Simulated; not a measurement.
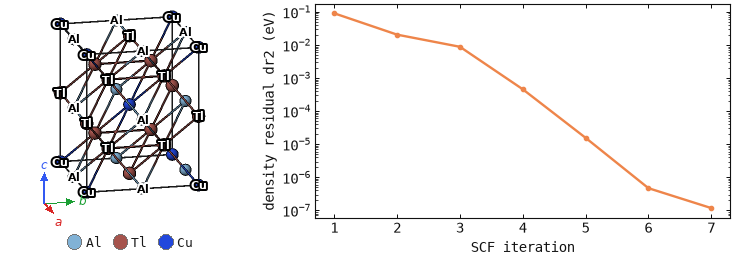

Beside the plot: the structure in its conventional cell.

The plot shows the SCF iterations of a calculation: density residual dr2. The starting density is a sum of atomic densities corrected by a trained network.

Al₂Tl₅Cu (8 atoms in the cell), run with an electronic-structure code.

```
crystal:
  lattice:
    - [-4.7450748175, 4.1795653117, 0.0]
    - [0.0, 4.1795653117, -4.7450748175]
    - [-4.7450748175, 0.0, -4.7450748175]
  atoms:
    - { symbol: Al, position: [0.5, 0.5, 0.5] }
    - { symbol: Al, position: [0.0, 0.0, 0.0] }
    - { symbol: Tl, position: [0.0, 0.5, 0.5] }
    - { symbol: Tl, position: [0.5, 0.0, 0.0] }
    - { symbol: Cu, position: [0.0, 0.0, 0.5] }
    - { symbol: Tl, position: [0.5, 0.5, 0.0] }
    - { symbol: Tl, position: [0.0, 0.5, 0.0] }
    - { symbol: Tl, position: [0.5, 0.0, 0.5] }
  symmetry: { detect: false }
basis:
  ecutwfc: 420
kpoints:
  mp_grid: { grid: [8, 8, 8] }
hamiltonian:
  xc: pbesol
scf:
  occupations: { method: gaussian, width: 0.1 }
  lower_state_search: light
output:
  forces: true
  eigenvalues: true
  stress: true
```

Launched with:
```bash
dft run input.yaml --threads 1 --pin off --max-ram 2560MiB --backend cpu --events-out ev --progress --plain --runs-dir out
```

Did the calculation converge?

It was still iterating, at step 7, when the time limit ended it. The residual is still falling at the last step (down to 1.2 × 10⁻⁷). From the first spectrum the program read the system as a metal and chose the Kerker preconditioner.

What is the residual at the start and at the end?

It starts near 0.09 and ends near 10⁻⁷ eV.

Run time: a run of the calculation behind this (8 atoms in its input, 3 SCF iterations) was stopped at its time limit after 3.1 min of wall time on one thread of Arm Neoverse V2, with a peak memory of 1.8 GiB. The host was shared, and the program was a development build.
